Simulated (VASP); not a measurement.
# Structure of BN

BN (space group P6₃mc, No. 186), with a = 2.544 Å and c = 4.209 Å. The picture shows the structure after relaxing cell and atoms with r²SCAN with rVV10 dispersion in VASP.

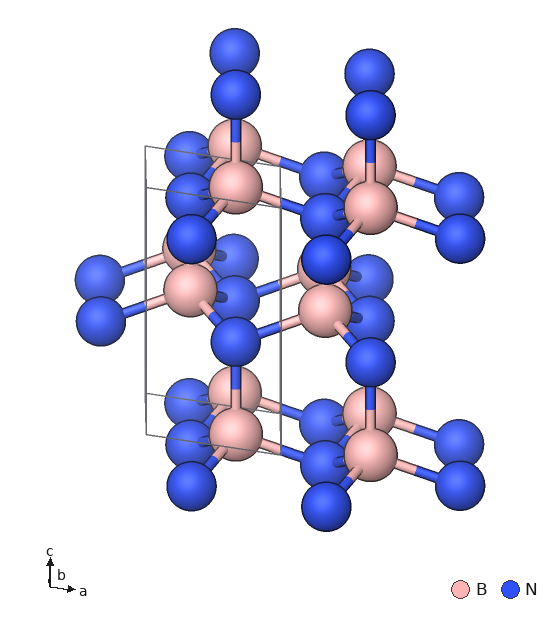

Thin lines mark the conventional cell. Atoms beyond the cell are drawn where they complete the neighbours of those inside.

## Exercises

1. By how many N atoms is B surrounded, and in which shape?
2. And seen from N: to which atoms is it bound?
3. Which formula do these two numbers give?

## Answers

1. Four N, at the corners of a tetrahedron, 1.56–1.58 Å away.
2. To four B.
3. Each B has 4 bonds to N and each N has 4 to B, so there is 4/4 = 1 N for each B: BN.

Run time: 56 s on 4 MPI ranks of Intel Xeon 6975P-C (Granite Rapids), shared host (VASP, cell relaxation, r2SCAN+rVV10, BN, 4 atoms, k-mesh 10×10×5, cutoff 520 eV).
